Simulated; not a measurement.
**Charge state +1 of H_i (bond centre, by O) in YOF (R-3m)**

Aim: the structure, spin and electronic states of H_i (bond centre, by O) in YOF (R-3m) with charge +1. The model is a cell of 36 host atoms with 1 H put in.

Main program and level: unnamed code; plane-wave PAW DFT, PBEsol and LDA; relaxation and single points of a defect supercell at fixed charge in a uniform background.

## (1) Starting point

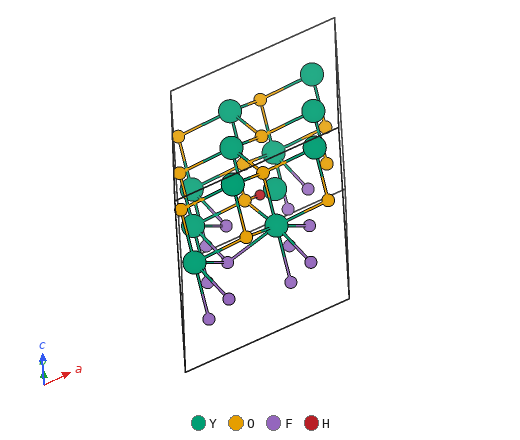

Start, viewed slightly off an axis; yttrium teal, oxygen orange, fluorine purple, hydrogen red. Bonds to atoms that aren't drawn are left out.

The cell holds 37 atoms: 12 Y, 12 O, 12 F and 1 H. Cell: a = 7.548 Å, b = 11.323 Å, c = 6.641 Å, α = 73.5°, β = 73.5°, γ = 60.0°. It derives from YOF (space group R-3m). Nearest the centre at fractional (0.280, 0.520, 0.819): H37 at 0.00 Å, Y8 at 1.12 Å, O9 at 1.13 Å, O10 at 2.26 Å, F30 at 2.30 Å, F18 at 2.30 Å, Y7 at 2.76 Å, Y2 at 2.90 Å. The cell carries charge +1.

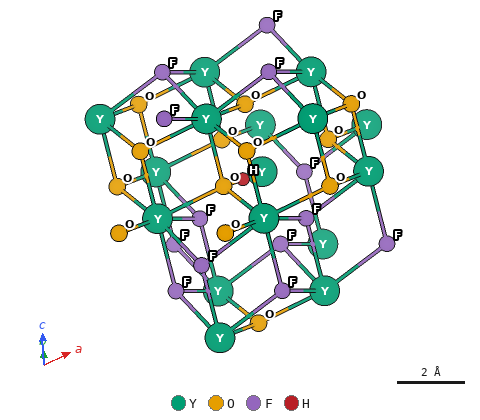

The atoms within 5 Å of the centre.

Structure file:

```xyz
37
Lattice="-3.7742 6.5371 0.0000 -11.3226 0.0000 0.0000 -1.8871 1.0895 6.2730" Properties=species:S:1:pos:R:3 pbc="T T T"
Y    -1.8871    1.0895    1.4039
Y    -5.6613    3.2685    4.8691
O    -3.7742    2.1790    5.4236
O    -3.7742    2.1790    0.8494
F    -5.6613    3.2685    2.4492
F    -1.8871    1.0895    3.8238
Y    -5.6613    1.0895    1.4039
Y    -9.4355    3.2685    4.8691
O    -7.5484    2.1790    5.4236
O    -7.5484    2.1790    0.8494
F    -9.4355    3.2685    2.4492
F    -5.6613    1.0895    3.8238
Y    -9.4355    1.0895    1.4039
Y   -13.2096    3.2685    4.8691
O   -11.3226    2.1790    5.4236
O   -11.3226    2.1790    0.8494
F   -13.2096    3.2685    2.4492
F    -9.4355    1.0895    3.8238
Y    -3.7742    4.3581    1.4039
Y    -7.5484    6.5371    4.8691
O    -5.6613    5.4476    5.4236
O    -5.6613    5.4476    0.8494
F    -7.5484    6.5371    2.4492
F    -3.7742    4.3581    3.8238
Y    -7.5484    4.3581    1.4039
Y   -11.3226    6.5371    4.8691
O    -9.4355    5.4476    5.4236
O    -9.4355    5.4476    0.8494
F   -11.3226    6.5371    2.4492
F    -7.5484    4.3581    3.8238
Y   -11.3226    4.3581    1.4039
Y   -15.0967    6.5371    4.8691
O   -13.2096    5.4476    5.4236
O   -13.2096    5.4476    0.8494
F   -15.0967    6.5371    2.4492
F   -11.3226    4.3581    3.8238
H    -8.4919    2.7238    5.1401
```

The host's dielectric constants go in as inputs: (3.57, 3.57, 3.31) for the electrons alone, (13.25, 13.25, 12.58) with the ions, computed on the host (DFPT, PBEsol).

The cell's shortest repeat is 6.6 Å.

## (2) Geometry, PBEsol

Each atom starts 0.05 Å or so off its site in a random direction. Forces are taken at the zone centre alone. The cell holds 1 electron fewer than the neutral one, with a uniform background that keeps it neutral on the whole.

qp1.relax/input.yaml

```yaml
crystal:
  lattice:
    - [-3.7741852, 6.53708052, 0.0]
    - [-11.32255559, 0.0, 0.0]
    - [-1.8870926, 1.08951342, 6.27299346]
  atoms:
    - { symbol: "Y", position: [0.12936744, 0.08624496, 0.22379538] }
    - { symbol: "Y", position: [0.37063256, 0.24708838, 0.77620462] }
    - { symbol: O, position: [0.1892345, 0.12615633, 0.86459301] }
    - { symbol: O, position: [0.3107655, 0.207177, 0.13540699] }
    - { symbol: F, position: [0.43492758, 0.28995172, 0.3904345] }
    - { symbol: F, position: [0.06507242, 0.04338161, 0.6095655] }
    - { symbol: "Y", position: [0.12936744, 0.41957829, 0.22379538] }
    - { symbol: "Y", position: [0.37063256, 0.58042171, 0.77620462] }
    - { symbol: O, position: [0.1892345, 0.45948967, 0.86459301] }
    - { symbol: O, position: [0.3107655, 0.54051033, 0.13540699] }
    - { symbol: F, position: [0.43492758, 0.62328506, 0.3904345] }
    - { symbol: F, position: [0.06507242, 0.37671494, 0.6095655] }
    - { symbol: "Y", position: [0.12936744, 0.75291162, 0.22379538] }
    - { symbol: "Y", position: [0.37063256, 0.91375504, 0.77620462] }
    - { symbol: O, position: [0.1892345, 0.792823, 0.86459301] }
    - { symbol: O, position: [0.3107655, 0.87384367, 0.13540699] }
    - { symbol: F, position: [0.43492758, 0.95661839, 0.3904345] }
    - { symbol: F, position: [0.06507242, 0.71004828, 0.6095655] }
    - { symbol: "Y", position: [0.62936744, 0.08624496, 0.22379538] }
    - { symbol: "Y", position: [0.87063256, 0.24708838, 0.77620462] }
    - { symbol: O, position: [0.6892345, 0.12615633, 0.86459301] }
    - { symbol: O, position: [0.8107655, 0.207177, 0.13540699] }
    - { symbol: F, position: [0.93492758, 0.28995172, 0.3904345] }
    - { symbol: F, position: [0.56507242, 0.04338161, 0.6095655] }
    - { symbol: "Y", position: [0.62936744, 0.41957829, 0.22379538] }
    - { symbol: "Y", position: [0.87063256, 0.58042171, 0.77620462] }
    - { symbol: O, position: [0.6892345, 0.45948967, 0.86459301] }
    - { symbol: O, position: [0.8107655, 0.54051033, 0.13540699] }
    - { symbol: F, position: [0.93492758, 0.62328506, 0.3904345] }
    - { symbol: F, position: [0.56507242, 0.37671494, 0.6095655] }
    - { symbol: "Y", position: [0.62936744, 0.75291162, 0.22379538] }
    - { symbol: "Y", position: [0.87063256, 0.91375504, 0.77620462] }
    - { symbol: O, position: [0.6892345, 0.792823, 0.86459301] }
    - { symbol: O, position: [0.8107655, 0.87384367, 0.13540699] }
    - { symbol: F, position: [0.93492758, 0.95661839, 0.3904345] }
    - { symbol: F, position: [0.56507242, 0.71004828, 0.6095655] }
    - { symbol: H, position: [0.280101, 0.520067, 0.819394] }
  host:
    repeats: [2, 3, 1]
    atoms:
      - { symbol: "Y", position: [0.25873487, 0.25873487, 0.22379538] }
      - { symbol: "Y", position: [0.74126513, 0.74126513, 0.77620462] }
      - { symbol: O, position: [0.378469, 0.378469, 0.86459301] }
      - { symbol: O, position: [0.621531, 0.621531, 0.13540699] }
      - { symbol: F, position: [0.86985517, 0.86985517, 0.3904345] }
      - { symbol: F, position: [0.13014483, 0.13014483, 0.6095655] }
total_charge: 1
basis:
  ecutwfc: 420
  xc_grid: 2
hamiltonian:
  xc: pbesol
kpoints:
  mp_grid: { grid: [1, 1, 1] }
scf:
  occupations: { method: fixed }
  max_iter: 80
output:
  forces: true
  charged_corrections:
    epsilon: [3.57, 3.57, 3.31]
    static_epsilon: [13.25, 13.25, 12.58]
    defect_position: [0.280101, 0.520067, 0.819394]
relax:
  f_tol: 0.03
  max_steps: 80
  random_displacement: { amplitude: 0.05, seed: 5824 }
checkpoint:
  write: "../qp1.relax.run"
  compress: false
  write_wavefunctions: true
  write_every: 100000
```

Command:

```sh
$ dft run input.yaml --threads 2 --pin off --max-ram 3768MiB --backend cpu --events-out ev --progress --plain --runs-dir out
```

Numbers of over 12 decimals in the logs are rounded to 6 here.

Log:

```text
[... repeated set-up lines and file paths are left out, and long positions are rounded to six places ...]
Engine: dft, aarch64-unknown-linux-gnu
Pseudopotentials: kind: paw
Pseudopotential: Y, paw, valence charge 11, recommended cutoff 420 eV (normal), Y.paw
Pseudopotential: O, paw, valence charge 6, recommended cutoff 420 eV (normal), O.paw
Pseudopotential: F, paw, valence charge 7, recommended cutoff 420 eV (normal), F.paw
Pseudopotential: H, paw, valence charge 1, recommended cutoff 420 eV (normal), H.paw
Functional definition: PBEsol
  exchange = pbesol_x
  correlation = pbesol_c
Crystal: 37 atoms, lattice volume = 464.305 Å³
Basis set: ecut = 420 eV, 9063 PW (Γ), exchange–correlation on 108×160×90 points (8 copies of the dense FFT grid, shifted against one another)
Bands: 181, of which v1, the nominal top of the filled ones, is band 144 counted from 1 (143 counted from 0)
Symmetry: 1 space group operations
k-points: 1
Non-local potential: Y, projectors of the file, l = 0: 3, l = 1: 2, l = 2: 2, l = 3: 1
Non-local potential: O, projectors of the file, l = 0: 2, l = 1: 2, l = 2: 1
Non-local potential: F, projectors of the file, l = 0: 2, l = 1: 2, l = 2: 1
Non-local potential: H, projectors of the file, l = 0: 2, l = 1: 1
PAW form: soft (Blöchl's): semilocal exchange-correlation on the pseudo side does not see the compensation charge
PAW frozen core: Y, regenerated for the run's functional, and the local potential with it (the file was generated under x = pbe(κ = 0.804, μ = 0.219515), c = pbe(β = 0.066725))
PAW frozen core: O, regenerated for the run's functional, and the local potential with it (the file was generated under x = pbe(κ = 0.804, μ = 0.219515), c = pbe(β = 0.066725))
PAW frozen core: F, regenerated for the run's functional, and the local potential with it (the file was generated under x = pbe(κ = 0.804, μ = 0.219515), c = pbe(β = 0.066725))
PAW one-centre angular grid: Y, 590 points (default); XC on 64 Gauss nodes
PAW one-centre angular grid: O, 110 points (default); XC on 64 Gauss nodes
PAW one-centre angular grid: F, 110 points (default); XC on 64 Gauss nodes
PAW one-centre angular grid: H, 110 points (default); XC on 64 Gauss nodes
Initial density: superposition of atomic densities (neutral atoms scaled as one to the charged cell's electrons: chi_scale 0, normalization atom), corrected by the library's trained network
Initial wavefunctions: pseudopotential atomic-orbital guess
Functional: x = pbesol(κ = 0.804, μ = 0.123457), c = pbesol(β = 0.046)
SCF iter   1: F=—  HF=-61969.023012 eV  |F-HF|=—  |Δ(HF+E_count)|=         —  Δρ=1.54e-2  dr2=1.42e0  ethr=1.77e-3  ⟨swp⟩=5.0  Hψ=597  notcnv=0  defer=35
preconditioner: auto → Resta (q_TF=auto, 2.520 Å⁻¹)  ε∞=3.8  [insulator: Δε(μ)=4.015 eV  Ē_g=16.866 eV  n_scr=122 (ndim 8)  ℏωp=28.0 eV  f_vac=0.052  ε∞_Penn≈3.8]
SCF iter   2: F=—  HF=-61968.677418 eV  |F-HF|=—  |Δ(HF+E_count)|=   3.46e-1  Δρ=6.72e-3  dr2=2.36e-1  ethr=4.92e-4  ⟨swp⟩=3.0  Hψ=329  notcnv=0  defer=35
SCF iter   3: F=—  HF=-61968.619068 eV  |F-HF|=—  |Δ(HF+E_count)|=   5.84e-2  Δρ=2.96e-3  dr2=5.96e-2  ethr=8.19e-5  ⟨swp⟩=3.0  Hψ=328  notcnv=0  defer=35
SCF iter   4: F=—  HF=-61968.603271 eV  |F-HF|=—  |Δ(HF+E_count)|=   1.58e-2  Δρ=9.81e-4  dr2=4.31e-3  ethr=2.07e-5  ⟨swp⟩=3.0  Hψ=289  notcnv=0  defer=35
SCF iter   5: F=—  HF=-61968.603709 eV  |F-HF|=—  |Δ(HF+E_count)|=   4.38e-4  Δρ=6.42e-4  dr2=1.49e-3  ethr=1.50e-6  ⟨swp⟩=2.0  Hψ=278  notcnv=0  defer=35
SCF iter   6: F=—  HF=-61968.603492 eV  |F-HF|=—  |Δ(HF+E_count)|=   2.17e-4  Δρ=1.47e-4  dr2=7.51e-5  ethr=5.17e-7  ⟨swp⟩=2.0  Hψ=272  notcnv=0  defer=35
SCF iter   7: F=—  HF=-61968.603540 eV  |F-HF|=—  |Δ(HF+E_count)|=   4.77e-5  Δρ=9.04e-5  dr2=2.69e-5  ethr=7.81e-9  ⟨swp⟩=4.0  Hψ=603  notcnv=0
SCF iter   8: F=-61968.603541 eV  HF=-61968.603539 eV  |F-HF|=1.46e-6  |Δ(HF+E_count)|=   1.07e-6  Δρ=1.96e-5  dr2=1.68e-6  ethr=7.81e-9  ⟨swp⟩=4.0  Hψ=519  notcnv=0
SCF 1 converged in 8 iterations: F = -61968.603541 eV  dr2 = 1.68e-6
  greatest PAW one-centre occupation: 0.993 electrons in one spin orbital (limit 2), on the Y atom at site 18 (counted from 0), in its partial waves of l = 0
relax step   1: F+E_penalty+E_count = -61968.60354050 eV  Δ(F+E_penalty+E_count) = +0.000e0 eV  max|allowed force component| = 2.771e1 eV/Å  Δτ_max = 0.0000 Å  (8 SCF iters, dr2 threshold 2.25e-5 eV, accepted)
[...]
relax step   2: F+E_penalty+E_count = -61975.19403426 eV  Δ(F+E_penalty+E_count) = -6.590e0 eV  max|allowed force component| = 1.148e1 eV/Å  Δτ_max = 0.1985 Å  (7 SCF iters, dr2 threshold 1.00e-4 eV, accepted)
relax step   3: F+E_penalty+E_count = -61977.24876544 eV  Δ(F+E_penalty+E_count) = -2.055e0 eV  max|allowed force component| = 2.631e0 eV/Å  Δτ_max = 0.1961 Å  (6 SCF iters, dr2 threshold 1.00e-4 eV, accepted)
relax step   4: F+E_penalty+E_count = -61977.89904987 eV  Δ(F+E_penalty+E_count) = -6.503e-1 eV  max|allowed force component| = 9.069e-1 eV/Å  Δτ_max = 0.1768 Å  (6 SCF iters, dr2 threshold 1.00e-4 eV, accepted)
relax step   5: F+E_penalty+E_count = -61978.14951091 eV  Δ(F+E_penalty+E_count) = -2.505e-1 eV  max|allowed force component| = 7.700e-1 eV/Å  Δτ_max = 0.1967 Å  (6 SCF iters, dr2 threshold 5.14e-5 eV, accepted)
[...]
SCF converged after 4 iterations
Free energy (F): -61978.952261 eV
Harris-Foulkes:  -61978.952261 eV  (|F-HF|=2.90e-8)
Internal energy: -61978.952261 eV  (E = F + TS)
E sigma→0 (E₀):  -61978.952261 eV
Fermi energy:    8.242767 eV
--- Per-component energies (eV) ---
  E_band       = -1201.508149
  E_kinetic    = 8277.084982
  E_local      = -16254.935091  (includes V_loc(G=0)·N_el)
  E_nonlocal   = 2078.062973
  E_hartree    = 5666.756692
  E_xc         = -3910.911153
  E_vxc        = -4760.185536  (∫ρ·V_xc dr)
  E_paw        = -37434.721804  (= ΣΔE_a)
  E_vpaw       = -1875.099344  (= ΣTr[D̂ρ^β])
  E_aug_tail   = 0.052780  (compensation charges beyond the density's cutoff)
  E_ewald      = -20403.059680
  E_core_change = 2.718040  (= ΣΔE_core)
  E_smearing   = -0.000000  (= −TS)
  E_closure    = -0.000000  (closes the sum)
  E_deformation_potential = 18.668717  (in the stress; not in F)
  Σ components = -61978.952261   (vs F -61978.952261, Δ=0.00e0)
--- Forces (eV/Å), atoms counted from 1 ---
  atom   1  Y      0.00412440    -0.01753130     0.00408678
  atom   2  Y     -0.01128976    -0.00120897    -0.01636861
  atom   3  O     -0.00234422     0.00020189     0.00998794
  atom   4  O     -0.00241373     0.00381814    -0.00077630
  atom   5  F     -0.00827218     0.00521359     0.00729549
  atom   6  F     -0.00635168    -0.00333398     0.00411243
  atom   7  Y     -0.01107433    -0.00539137     0.02689881
  atom   8  Y     -0.02615514     0.01747137    -0.02037895
  atom   9  O      0.00912751     0.00279227    -0.02603811
  atom  10  O      0.00868019    -0.00168281    -0.01316814
  atom  11  F      0.00372417    -0.00837509     0.00322230
  atom  12  F      0.00883239    -0.00608160    -0.00327923
  atom  13  Y      0.00497026     0.00507223    -0.01010424
  atom  14  Y      0.02582751     0.01482092     0.00115153
  atom  15  O     -0.00634280    -0.00817001     0.00096588
  atom  16  O     -0.00475623     0.00620187    -0.00458314
  atom  17  F     -0.00273382     0.00494724    -0.00350045
  atom  18  F     -0.00156256    -0.00081382     0.00967639
  atom  19  Y     -0.00390298    -0.00743587    -0.00484813
  atom  20  Y      0.00508658     0.00211503     0.01198593
  atom  21  O      0.00463844     0.00539860     0.00315744
  atom  22  O     -0.00501213    -0.00186270    -0.00028370
  atom  23  F      0.01199251     0.00241132    -0.01013535
  atom  24  F      0.00166407     0.00225661     0.00071024
[...]
atom  30  F     -0.00092793    -0.00572266     0.00930251
  atom  31  Y      0.01337846    -0.00343905     0.00740483
  atom  32  Y      0.00742627     0.00697710    -0.00257821
  atom  33  O     -0.00791094    -0.00474197    -0.00196731
  atom  34  O      0.00013145    -0.00238159     0.00586039
  atom  35  F     -0.00286011    -0.00409953     0.00191022
  atom  36  F     -0.00486158     0.00131826     0.00003663
  atom  37  H      0.01453305     0.01231464     0.01763197
  max |Σ_I F_I| component: 1.46e-4 eV/Å
--- Charged-cell corrections in eV (Makov–Payne, q = +1.000 e, ε = [13.250, 13.250, 12.580]) ---
  F (periodic)     = -61978.952261  (uncorrected; the corrections below are reported, never added to it)
  E_corr1          = +0.195593  (monopole, q²α_M/2ε̄L, of the cell on which ε is isotropic)
  F Makov-Payne    = -61978.756668  (F + E_corr1; no measured alignment; for a localised charge, not one spread in a band: unchecked)
  no potential alignment in this run, which stands beside a crystal: run the host's input off dft write-host-input, and read the two finished runs by dft place-levels (neither reads a slab, a wire or a sheet, whose cell leaves a vacuum)
--- Band table (eV) ---
  k-point 0: bands = ["-31.2576", "-31.0912", "-31.0554", "-31.0498", [... 173 left out ...] "16.3105", "16.3793", "16.5441", "16.7306"]
--- Relaxed structure (14 steps of the walk, 14 accepted, 0 SCFs on fresh bases) ---
  F+E_penalty+E_count = -61978.95226113 eV   max|allowed force component| = 2.690e-2 eV/Å
  atoms:
    - { symbol: Y, position: [0.130633, 0.086721, 0.230099] }
    - { symbol: Y, position: [0.388041, 0.232548, 0.780778] }
    - { symbol: O, position: [0.191994, 0.126437, 0.870387] }
    - { symbol: O, position: [0.308876, 0.216636, 0.134232] }
    - { symbol: F, position: [0.436740, 0.292731, 0.400930] }
    - { symbol: F, position: [0.066424, 0.044380, 0.614726] }
    - { symbol: Y, position: [0.128222, 0.417338, 0.245705] }
    - { symbol: Y, position: [0.379821, 0.589593, 0.780711] }
    - { symbol: O, position: [0.197684, 0.463719, 0.825108] }
    - { symbol: O, position: [0.307462, 0.539537, 0.133913] }
    - { symbol: F, position: [0.440088, 0.621276, 0.391490] }
    - { symbol: F, position: [0.066656, 0.376760, 0.610369] }
    - { symbol: Y, position: [0.130820, 0.753439, 0.229330] }
    - { symbol: Y, position: [0.366900, 0.919607, 0.782064] }
    - { symbol: O, position: [0.194415, 0.794046, 0.871088] }
    - { symbol: O, position: [0.310569, 0.876238, 0.142383] }
    - { symbol: F, position: [0.436214, 0.961534, 0.392190] }
    - { symbol: F, position: [0.069091, 0.710759, 0.615675] }
    - { symbol: Y, position: [0.634243, 0.084830, 0.228011] }
    - { symbol: Y, position: [0.871034, 0.249647, 0.781678] }
    - { symbol: O, position: [0.696532, 0.122699, 0.870367] }
    - { symbol: O, position: [0.810268, 0.209995, 0.138930] }
    - { symbol: F, position: [0.935203, 0.291426, 0.395945] }
    - { symbol: F, position: [0.567844, 0.042790, 0.614020] }
    - { symbol: Y, position: [0.633713, 0.418028, 0.228934] }
    - { symbol: Y, position: [0.850452, 0.592704, 0.780850] }
    - { symbol: O, position: [0.690783, 0.462981, 0.870032] }
    - { symbol: O, position: [0.822267, 0.541056, 0.134849] }
    - { symbol: F, position: [0.938458, 0.623933, 0.401949] }
    - { symbol: F, position: [0.568119, 0.376491, 0.617966] }
    - { symbol: Y, position: [0.630898, 0.754931, 0.225701] }
    - { symbol: Y, position: [0.876842, 0.914026, 0.780203] }
    - { symbol: O, position: [0.687191, 0.796269, 0.868641] }
    - { symbol: O, position: [0.813211, 0.874023, 0.140017] }
    - { symbol: F, position: [0.936198, 0.959031, 0.394059] }
    - { symbol: F, position: [0.563411, 0.713288, 0.610917] }
    - { symbol: H, position: [0.222575, 0.480885, 0.668741] }
```

Elapsed: 51 s, on 2 threads of Arm Neoverse V2, shared host; peak memory 0.61 GiB.

(Part 1 of 2 ends here.)

[Logs are printed without paths, hosts, clocks, repeated set-up lines and the standing remarks that a program may print on its own settings, such as how far it seeks lower states.]

[Hosts, paths, dates, database ids (printed as entryN), source tags and the programs' standing remarks are cut or masked in the printed files.]

[A defect's name tells the site on which it was built; relaxed atoms can leave that site.]

[For some hosts the program warned that the k-mesh of the response run may be too coarse for force constants and the static dielectric constant; such warnings are not shown here.]
